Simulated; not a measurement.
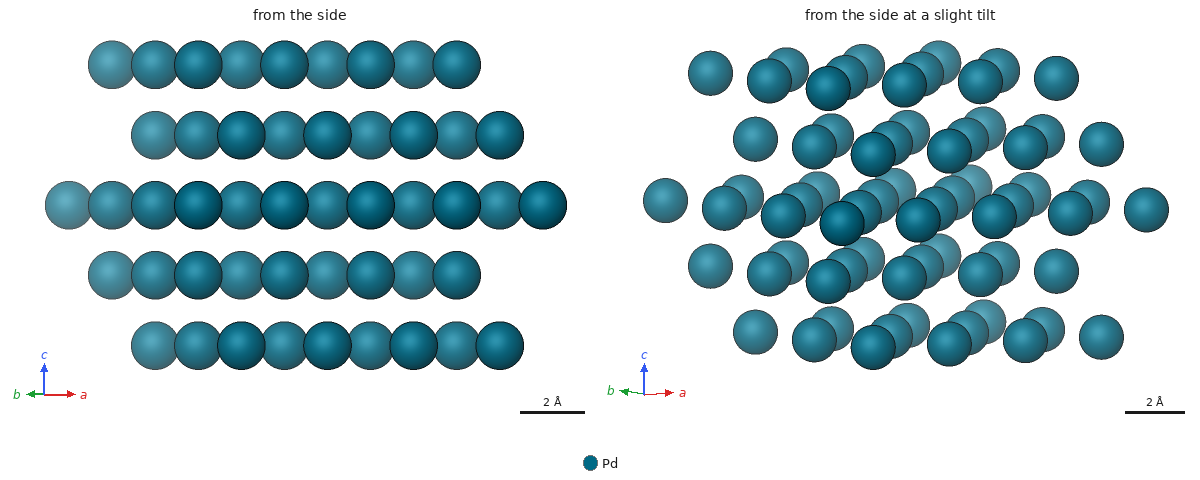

A spheres-only picture of a periodic slab, seen from the side and from the side at a slight tilt. The surface normal points up in side views; the vacuum is left out. 4×3 cells are drawn in the plane, with atoms at the edges repeated.

The cell holds 5 Pd. The slab was cut from bulk Pd (Fm-3m).

> How thick is it?

About 9 Å from the lowest to the highest atom.

> Name the atomic layers in order from the top face down.

Five planes: Pd / Pd / Pd / Pd / Pd.

> What is the orientation of the surface?

(1 1 1).

The calculation used DFT LDA, scalar-relativistic, plane waves, PAW, with 420 eV cutoff, the zone sampled with 15×15×1 points, Gaussian smearing of 0.1 eV, no spin polarisation.

> Work functions?

5.63 eV on both faces.

Origin of the cell: a structure based on an entry of the Materials Project, from which, or from its relaxed cell, a slab was cut. The atoms were relaxed in a fixed cell with DFT LDA, scalar-relativistic, plane waves, PAW.

The LDA relaxation behind this (5 atoms in its input) took 40 s of wall time on 4 threads of AMD EPYC (Zen 3), with a peak memory of 0.56 GiB. The host was shared, so the time is rough. The program was a development build.
